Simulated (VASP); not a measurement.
# Electronic density of states of Pt₃Te₄

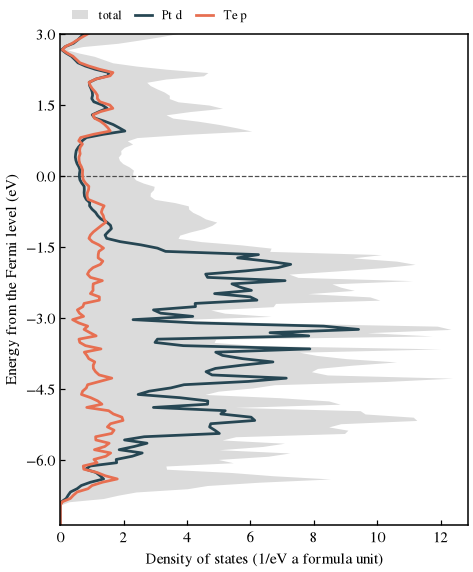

Pt₃Te₄, trigonal, space group R3̄m (No. 166); a = 3.998 Å and c = 35.015 Å. A PBEsol calculation by VASP (10 × 10 × 10 k-points). The cell was relaxed with PBEsol. Zero is the Fermi level.

The density of states at the Fermi level is 2.3 per eV and formula unit. By $\gamma = \pi^2 k_B^2 N(E_F)/3$ this means an electronic heat capacity of 5.4 mJ/(mol K²) times the temperature, before electron–phonon coupling raises it. From about −6.9 eV up to zero the filled states follow one another without a break and hold 46 electrons a formula unit; taken together they are mainly Pt d (about 50 %). Of the uppermost eV alone Pt d makes up only about 25 %. The run's other about 7.9 electrons a formula unit lie deeper. Shares are parts of the total, and like the curves by orbital they count only what lies inside spheres round the atoms. The run leaves out spin–orbit coupling, which for Pt and Te splits and shifts bands noticeably.

The run (VASP, SCF and DOS, PBEsol, Te4Pt3, 7 atoms, k-mesh 10×10×10, cutoff 400 eV) took 63 s on 4 MPI ranks of Intel Xeon 6975P-C (Granite Rapids), shared host.
